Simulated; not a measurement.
Run report: Hf₅GaSi₆O₂₄ (charge −1), geometry relaxation (part 1 of 3)

Hf₅GaSi₆O₂₄ (defect cell, 36 atoms in the cell, total charge −1), computed with DFT PBE, scalar-relativistic, plane waves, PAW, no spin polarisation.

The structure derives from a Materials Project entry. It belongs to a series of runs on one base structure; here: Ga_Hf, charge -1, atoms relaxed at the host's cell. Figures and captions count atoms from 1; the log counts them from 0 in places.

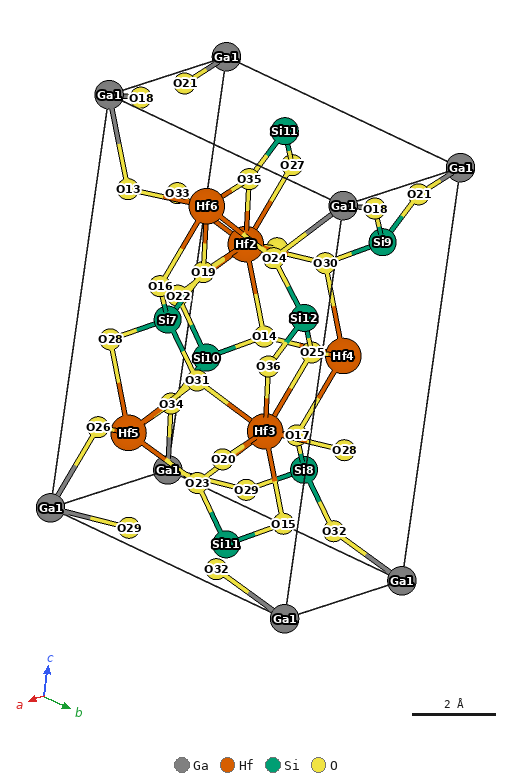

Figure 1. The input geometry (ball-and-stick view of the cell of the calculation, seen slightly off an axis; atoms are numbered from 1 in the order of the input).

**The input**
```yaml
crystal:
  lattice:
    - [6.6449050361, 0.0, 0.0]
    - [0.0, -6.6449050361, 0.0]
    - [-3.322452518, 3.322452518, -9.0224219457]
  atoms:
    - { symbol: Ga, position: [0.0, 1.0, 0.0] }
    - { symbol: Hf, position: [0.3333134252, 0.3333134252, 0.6666268505] }
    - { symbol: Hf, position: [0.6666865748, 0.6666865748, 0.3333731495] }
    - { symbol: Hf, position: [0.25, 0.75, 0.5] }
    - { symbol: Hf, position: [0.5827122488, 0.0827122488, 0.1654244976] }
    - { symbol: Hf, position: [0.9172877512, 0.4172877512, 0.8345755024] }
    - { symbol: Si, position: [0.75, 0.25, 0.5] }
    - { symbol: Si, position: [0.0820516616, 0.5820516616, 0.1641033233] }
    - { symbol: Si, position: [0.4179483384, 0.9179483384, 0.8358966767] }
    - { symbol: Si, position: [0.1658604436, 0.1658604436, 0.3317208872] }
    - { symbol: Si, position: [0.5, 0.5, 1.0] }
    - { symbol: Si, position: [0.8341395564, 0.8341395564, 0.6682791128] }
    - { symbol: O, position: [0.8914754064, 0.080059159, 0.7829508129] }
    - { symbol: O, position: [0.2271319955, 0.4115145134, 0.454263991] }
    - { symbol: O, position: [0.5604558229, 0.744056482, 0.1209116457] }
    - { symbol: O, position: [0.9951753791, 0.3096292754, 0.6192585508] }
    - { symbol: O, position: [0.327067183, 0.6431371365, 0.2862742729] }
    - { symbol: O, position: [0.6648546674, 0.9781140356, 0.9562280712] }
    - { symbol: O, position: [0.6240831717, 0.3096292754, 0.6192585508] }
    - { symbol: O, position: [0.95920709, 0.6431371365, 0.2862742729] }
    - { symbol: O, position: [0.2913734037, 0.9781140356, 0.9562280712] }
    - { symbol: O, position: [0.2271319955, 0.0427494775, 0.454263991] }
    - { symbol: O, position: [0.5604558229, 0.3768551637, 0.1209116457] }
    - { symbol: O, position: [0.8914754064, 0.7028916539, 0.7829508129] }
    - { symbol: O, position: [0.5884854866, 0.7728680045, 0.545736009] }
    - { symbol: O, position: [0.919940841, 0.1085245936, 0.2170491871] }
    - { symbol: O, position: [0.255943518, 0.4395441771, 0.8790883543] }
    - { symbol: O, position: [0.6903707246, 0.0048246209, 0.3807414492] }
    - { symbol: O, position: [0.0218859644, 0.3351453326, 0.0437719288] }
    - { symbol: O, position: [0.3568628635, 0.672932817, 0.7137257271] }
    - { symbol: O, position: [0.6903707246, 0.3759168283, 0.3807414492] }
    - { symbol: O, position: [0.0218859644, 0.7086265963, 0.0437719288] }
    - { symbol: O, position: [0.3568628635, 0.04079291, 0.7137257271] }
    - { symbol: O, position: [0.2971083461, 0.1085245936, 0.2170491871] }
    - { symbol: O, position: [0.6231448363, 0.4395441771, 0.8790883543] }
    - { symbol: O, position: [0.9572505225, 0.7728680045, 0.545736009] }
  host:
    lattice:
      - [-3.322452518, 3.322452518, 3.0074739819]
      - [3.322452518, -3.322452518, 3.0074739819]
      - [3.322452518, 3.322452518, -3.0074739819]
    atoms:
      - { symbol: Hf, position: [0.0, 0.0, 0.0] }
      - { symbol: Hf, position: [0.75, 0.25, 0.5] }
      - { symbol: Si, position: [0.25, 0.75, 0.5] }
      - { symbol: Si, position: [0.5, 0.5, 0.0] }
      - { symbol: O, position: [0.1347298301, 0.3189388944, 0.8157909357] }
      - { symbol: O, position: [0.0689388944, 0.7531479587, 0.6842090643] }
      - { symbol: O, position: [0.0689388944, 0.3847298301, 0.3157909357] }
      - { symbol: O, position: [0.5031479587, 0.3189388944, 0.1842090643] }
      - { symbol: O, position: [0.6810611056, 0.4968520413, 0.8157909357] }
      - { symbol: O, position: [0.6152701699, 0.9310611056, 0.6842090643] }
      - { symbol: O, position: [0.2468520413, 0.9310611056, 0.3157909357] }
      - { symbol: O, position: [0.6810611056, 0.8652701699, 0.1842090643] }
total_charge: -1
basis:
  ecutwfc: 420
  xc_grid: 2
kpoints:
  mp_grid: { grid: [2, 2, 2], shift: [0.0, 0.0, 0.0] }
hamiltonian:
  xc: pbe
scf:
  occupations: { method: gaussian, width: 0.02 }
output:
  forces: true
  stress: false
  eigenvalues: true
  charged_corrections:
    defect_position: [0.0, 1.0, 0.0]
    epsilon: [[12.6894, 0.0, 0.0], [0.0, 12.6894, 0.0], [0.0, 0.0, 12.4844]]
relax:
  adjacent_minimum: "off"
  f_tol: 0.03
  max_steps: 40
```

Run on 8 threads of Arm Neoverse V2, 24 GiB of memory available, shared host.

Run as:
```bash
dft run input.yaml --threads 8 --pin off --max-ram 16384MiB --backend cpu --events-out ev --progress --plain --runs-dir out
```

**What the program printed**
```
Engine: dft, aarch64-unknown-linux-gnu
Pseudopotentials: kind: paw
Pseudopotential: Ga, paw, valence charge 13, recommended cutoff 420 eV (normal), Ga.paw
Pseudopotential: Hf, paw, valence charge 26, recommended cutoff 420 eV (normal), Hf.paw
Pseudopotential: Si, paw, valence charge 4, recommended cutoff 420 eV (normal), Si.paw
Pseudopotential: O, paw, valence charge 6, recommended cutoff 420 eV (normal), O.paw
Functional definition: PBE
  parameter kappa = 0.804
  parameter beta = 0.06672455060314922
  exchange = pbe_x(kappa = kappa, mu = beta*pi^2/3)
  correlation = pbe_c(beta = beta)
Crystal: 36 atoms, lattice volume = 398.383 Å³
Basis set: ecut = 420 eV, 7671 PW (Γ), exchange–correlation on 90×90×144 points (8 copies of the dense FFT grid, shifted against one another)
Bands: 192, of which v1, the nominal top of the filled ones, is band 156 counted from 1 (155 counted from 0)
Symmetry: 8 space group operations
Space group: I-4m2 (ITA 119), of the structure as read, at distance tolerance 7.4e-5 Å
k-points: 4 of 8
Non-local potential: Ga, projectors of the file, l = 0: 2, l = 1: 2, l = 2: 3, l = 3: 1
Non-local potential: Hf, projectors of the file, l = 0: 3, l = 1: 2, l = 2: 2, l = 3: 3
Non-local potential: Si, projectors of the file, l = 0: 2, l = 1: 2, l = 2: 2
Non-local potential: O, projectors of the file, l = 0: 2, l = 1: 2, l = 2: 1
PAW form: soft (Blöchl's): semilocal exchange-correlation on the pseudo side does not see the compensation charge
PAW one-centre angular grid: Ga, 590 points (default); XC on 64 Gauss nodes
PAW one-centre angular grid: Hf, 590 points (default); XC on 64 Gauss nodes
PAW one-centre angular grid: Si, 110 points (default); XC on 64 Gauss nodes
PAW one-centre angular grid: O, 110 points (default); XC on 64 Gauss nodes
Initial density: superposition of atomic densities (neutral atoms scaled as one to the charged cell's electrons: chi_scale 0, normalization atom), corrected by the library's trained network
Initial wavefunctions: pseudopotential atomic-orbital guess
Functional: x = pbe(κ = 0.804, μ = 0.2195149727645171), c = pbe(β = 0.06672455060314922)
SCF iter   1: F=—  HF=-99859.370860 eV  |F-HF|=—  |Δ(HF+E_count)|=         —  Δρ=1.19e-2  dr2=7.85e-1  ethr=1.77e-3  ⟨swp⟩=5.8  Hψ=2976  notcnv=0  defer=42
preconditioner: auto → Resta (q_TF=auto, 2.619 Å⁻¹)  ε∞=4.5  [insulator: Δε(μ)=3.378 eV  Ē_g=17.204 eV  σ=0.020 eV  W_gap=1.00  n_scr=118 (ndim 8)  ℏωp=32.3 eV  f_vac=0.046  D(μ)=0.00/eV (n_scr^D=0)  ε∞_Penn≈4.5]
SCF iter   2: F=—  HF=-99859.137134 eV  |F-HF|=—  |Δ(HF+E_count)|=   2.34e-1  Δρ=4.45e-3  dr2=1.31e-1  ethr=2.52e-4  ⟨swp⟩=2.8  Hψ=1535  notcnv=0  defer=120
SCF iter   3: F=—  HF=-99859.092611 eV  |F-HF|=—  |Δ(HF+E_count)|=   4.45e-2  Δρ=1.67e-3  dr2=1.53e-2  ethr=4.19e-5  ⟨swp⟩=3.0  Hψ=1307  notcnv=0  defer=120
SCF iter   4: F=—  HF=-99859.085164 eV  |F-HF|=—  |Δ(HF+E_count)|=   7.45e-3  Δρ=8.09e-4  dr2=1.86e-3  ethr=4.91e-6  ⟨swp⟩=2.0  Hψ=1386  notcnv=0  defer=120
SCF iter   5: F=—  HF=-99859.087028 eV  |F-HF|=—  |Δ(HF+E_count)|=   1.86e-3  Δρ=3.48e-4  dr2=4.45e-4  ethr=5.97e-7  ⟨swp⟩=2.0  Hψ=1275  notcnv=0  defer=120
SCF iter   6: F=—  HF=-99859.086880 eV  |F-HF|=—  |Δ(HF+E_count)|=   1.47e-4  Δρ=8.91e-5  dr2=5.39e-5  ethr=1.43e-7  ⟨swp⟩=2.0  Hψ=1214  notcnv=0  defer=120
SCF iter   7: F=-99859.086883 eV  HF=-99859.086887 eV  |F-HF|=3.73e-6  |Δ(HF+E_count)|=   6.67e-6  Δρ=4.17e-5  dr2=7.99e-6  ethr=7.21e-9  ⟨swp⟩=11.8  Hψ=3738  notcnv=0
SCF 1 converged in 7 iterations: F = -99859.086883 eV  dr2 = 7.99e-6
  greatest PAW one-centre occupation: 0.999 electrons in one spin orbital (limit 2), on the Hf atom at site 2 (counted from 0), in its partial waves of l = 0
relax step   1: F+E_penalty+E_count = -99859.08688328 eV  Δ(F+E_penalty+E_count) = +0.000e0 eV  max|allowed force component| = 2.827e-1 eV/Å  Δτ_max = 0.0000 Å  (7 SCF iters, dr2 threshold 2.25e-5 eV, accepted)
Initial density: handed on by an earlier stage of this run
Initial wavefunctions: those handed on with the density
iter 1 solved again at ethr=3.53e-7 eV; its pass at ethr=3.10e-3 eV (dr2=1.10e-3 eV) is discarded
SCF iter   1: F=—  HF=-99859.092033 eV  |F-HF|=—  |Δ(HF+E_count)|=         —  Δρ=5.86e-4  dr2=1.10e-3  ethr=3.53e-7  ⟨swp⟩=2.2  Hψ=2180  notcnv=0  defer=120
preconditioner: auto → Resta (q_TF=auto, 2.619 Å⁻¹)  ε∞=4.5  [insulator: Δε(μ)=3.469 eV  Ē_g=17.330 eV  σ=0.020 eV  W_gap=1.00  n_scr=118 (ndim 8)  ℏωp=32.3 eV  f_vac=0.044  D(μ)=0.00/eV (n_scr^D=0)  ε∞_Penn≈4.5]
SCF iter   2: F=—  HF=-99859.091113 eV  |F-HF|=—  |Δ(HF+E_count)|=   9.20e-4  Δρ=2.94e-4  dr2=2.73e-4  ethr=3.53e-7  ⟨swp⟩=2.2  Hψ=1248  notcnv=0  defer=120
SCF iter   3: F=—  HF=-99859.091047 eV  |F-HF|=—  |Δ(HF+E_count)|=   6.53e-5  Δρ=8.55e-5  dr2=2.65e-5  ethr=8.76e-8  ⟨swp⟩=2.0  Hψ=1251  notcnv=0  defer=120
SCF iter   4: F=-99859.091040 eV  HF=-99859.091042 eV  |F-HF|=2.88e-6  |Δ(HF+E_count)|=   4.93e-6  Δρ=3.57e-5  dr2=4.74e-6  ethr=1.60e-9  ⟨swp⟩=9.2  Hψ=3402  notcnv=0
SCF 2 converged in 4 iterations: F = -99859.091040 eV  dr2 = 4.74e-6
relax step   2: F+E_penalty+E_count = -99859.09103955 eV  Δ(F+E_penalty+E_count) = -4.156e-3 eV  max|allowed force component| = 1.473e-1 eV/Å  Δτ_max = 0.0045 Å  (4 SCF iters, dr2 threshold 5.00e-6 eV, accepted)
SCF iter   1: F=—  HF=-99859.093102 eV  |F-HF|=—  |Δ(HF+E_count)|=         —  Δρ=5.09e-4  dr2=9.00e-4  ethr=3.88e-6  ⟨swp⟩=2.0  Hψ=1478  notcnv=0  defer=120
preconditioner: auto → Resta (q_TF=auto, 2.619 Å⁻¹)  ε∞=4.5  [insulator: Δε(μ)=3.435 eV  Ē_g=17.333 eV  σ=0.020 eV  W_gap=1.00  n_scr=118 (ndim 8)  ℏωp=32.3 eV  f_vac=0.044  D(μ)=0.00/eV (n_scr^D=0)  ε∞_Penn≈4.5]
SCF iter   2: F=—  HF=-99859.092321 eV  |F-HF|=—  |Δ(HF+E_count)|=   7.81e-4  Δρ=2.56e-4  dr2=2.21e-4  ethr=2.89e-7  ⟨swp⟩=1.0  Hψ=884  notcnv=0  defer=120
SCF iter   3: F=—  HF=-99859.092274 eV  |F-HF|=—  |Δ(HF+E_count)|=   4.69e-5  Δρ=8.69e-5  dr2=2.32e-5  ethr=7.08e-8  ⟨swp⟩=2.0  Hψ=1247  notcnv=0  defer=120
SCF iter   4: F=—  HF=-99859.092267 eV  |F-HF|=—  |Δ(HF+E_count)|=   6.69e-6  Δρ=2.41e-5  dr2=2.18e-6  ethr=7.43e-9  ⟨swp⟩=2.0  Hψ=1272  notcnv=0  defer=120
SCF iter   5: F=-99859.092267 eV  HF=-99859.092267 eV  |F-HF|=1.81e-7  |Δ(HF+E_count)|=   1.92e-7  Δρ=7.78e-6  dr2=2.74e-7  ethr=4.35e-10  ⟨swp⟩=9.0  Hψ=3158  notcnv=0
SCF 3 converged in 5 iterations: F = -99859.092267 eV  dr2 = 2.74e-7
relax step   3: F+E_penalty+E_count = -99859.09226709 eV  Δ(F+E_penalty+E_count) = -1.228e-3 eV  max|allowed force component| = 2.345e-2 eV/Å  Δτ_max = 0.0047 Å  (5 SCF iters, dr2 threshold 1.36e-6 eV, accepted)
iter 1 solved again at ethr=8.59e-11 eV; its pass at ethr=3.10e-3 eV (dr2=2.68e-7 eV) is discarded
SCF iter   1: F=—  HF=-99859.092916 eV  |F-HF|=—  |Δ(HF+E_count)|=         —  Δρ=8.21e-6  dr2=2.67e-7  ethr=8.59e-11  ⟨swp⟩=1.0  Hψ=1800  notcnv=0
preconditioner: auto → Resta (q_TF=auto, 2.619 Å⁻¹)  ε∞=4.5  [insulator: Δε(μ)=3.430 eV  Ē_g=17.333 eV  σ=0.020 eV  W_gap=1.00  n_scr=118 (ndim 8)  ℏωp=32.3 eV  f_vac=0.044  D(μ)=0.00/eV (n_scr^D=0)  ε∞_Penn≈4.5]
SCF iter   2: F=—  HF=-99859.092267 eV  |F-HF|=—  |Δ(HF+E_count)|=   6.49e-4  Δρ=4.78e-6  dr2=1.20e-7  ethr=8.55e-11  ⟨swp⟩=2.0  Hψ=1272  notcnv=0
SCF iter   3: F=-99859.092267 eV  HF=-99859.092267 eV  |F-HF|=1.56e-9  |Δ(HF+E_count)|=   7.19e-9  Δρ=3.01e-6  dr2=5.25e-8  ethr=3.21e-11  ⟨swp⟩=4.0  Hψ=2212  notcnv=0
SCF 4 converged in 3 iterations: F = -99859.092267 eV  dr2 = 5.25e-8
relax step   4: F+E_penalty+E_count = -99859.09226724 eV  Δ(F+E_penalty+E_count) = -1.447e-7 eV  max|allowed force component| = 2.341e-2 eV/Å  Δτ_max = 0.0000 Å  (3 SCF iters, accepted)
```

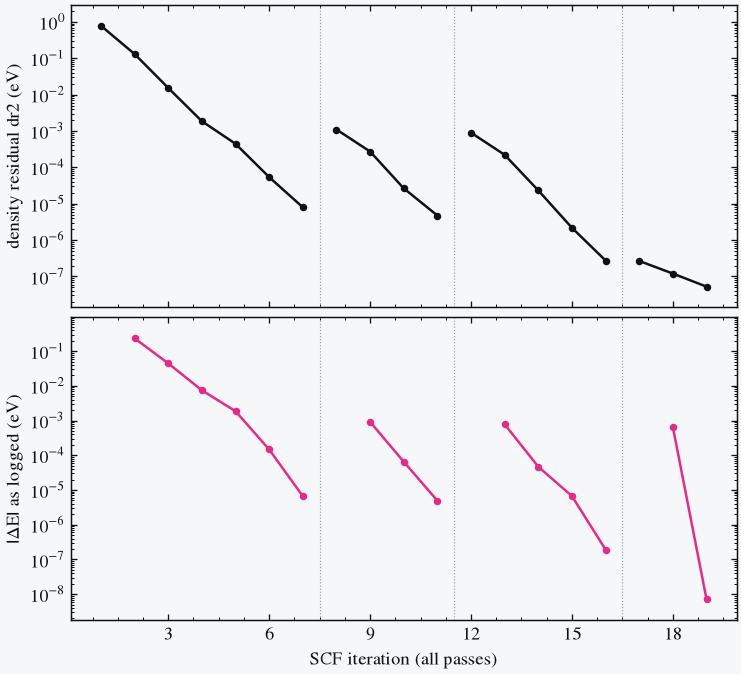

Figure 2. Convergence of the self-consistent field: density residual dr2 and size of the energy change against the SCF iteration. The dotted lines part the SCF passes of the relaxation: geometry steps, rejected trials and re-solves on a re-selected basis. The passes take 7, 4, 5 and 3 iterations.

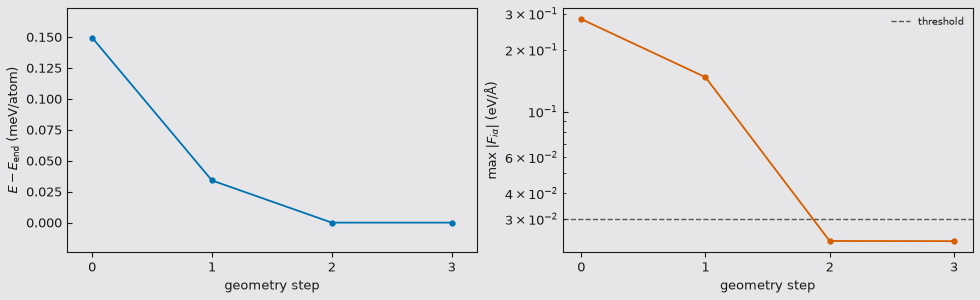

Figure 3. Progress of the relaxation, step by step (the first geometry is step 0 here and step 1 in the log). Over 3 geometry steps the energy falls by 0.1 meV per atom. The largest force component goes from 0.28 to 0.023 eV/Å. The largest moves, 0.006 Å, are those of 8 atoms (O15, O17, O20, O23 and others). By element the largest moves are O 0.006 Å, Si 0.006 Å, Hf 0.005 Å. Ga stays in place. The lattice vectors keep their values. Among the contacts that change: Hf5–O18 2.259 → 2.252 Å, Hf4–O17 2.283 → 2.277 Å, Ga1–O18 2.119 → 2.124 Å, Hf5–O28 2.301 → 2.306 Å. (Atoms are counted from 1 in the order of the input.)

```
SCF converged after 3 iterations
Free energy (F): -99859.092267 eV
Harris-Foulkes:  -99859.092267 eV  (|F-HF|=1.56e-9)
Internal energy: -99859.092267 eV  (E = F + TS)
E sigma→0 (E₀):  -99859.092267 eV
Fermi energy:    10.726409 eV
--- Per-component energies (eV) ---
  E_band       = -792.872530
  E_kinetic    = 6733.565228
  E_local      = -44534.033309  (includes V_loc(G=0)·N_el)
  E_nonlocal   = -4482.329616
  E_hartree    = 19810.837815
  E_xc         = -3683.917927
  E_vxc        = -3947.294611  (∫ρ·V_xc dr)
  E_paw        = -43516.049355  (= ΣΔE_a)
  E_vpaw       = 5815.494541  (= ΣTr[D̂ρ^β])
  E_aug_tail   = 0.059735  (compensation charges beyond the density's cutoff)
  E_ewald      = -30187.224838
  E_smearing   = -0.000000  (= −TS)
  E_closure    = -0.000000  (closes the sum)
  E_deformation_potential = -18.165647  (in the stress; not in F)
  Σ components = -99859.092267   (vs F -99859.092267, Δ=0.00e0)
```

Timing: the PBE relaxation behind this (36 atoms in its input) took 11 s of wall time on 8 threads of Arm Neoverse V2. The machine was shared with other jobs. The program was a development build.
